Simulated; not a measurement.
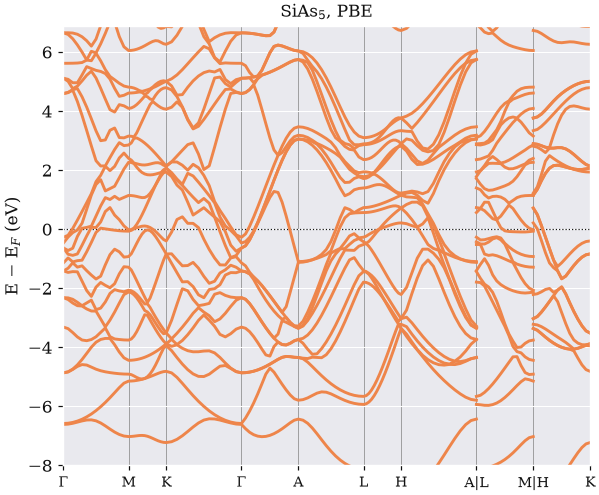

Band structure. Energies are counted from the Fermi level.

### Which Bravais lattice do the labels of the path belong to?

A hexagonal (primitive) lattice: the path Γ–M–K–Γ–A–L–H–A|L–M|H–K runs through the special points of its Brillouin zone.

Structure: SiAs$_{5}$, space group P-62m (No. 189), 6 atoms in the cell.

Level of theory: DFT PBE, scalar-relativistic, plane waves, PAW, no spin polarisation, 12×12×8 k mesh, 420 eV cutoff.

### Does this material conduct, going by its bands?

A metal: 7 bands cross the Fermi level along this path.

### On which lines of the path do bands cross the Fermi level?

Bands cross the Fermi level on every line of the path.

The structure is an invented one, so it need not be a known or stable phase.

Run time: the PBE single point behind this (6 atoms in its input) took 3.3 min of wall time on one thread of Arm Neoverse V2, with a peak memory of 0.87 GiB. The host was shared, and the program was a development build.
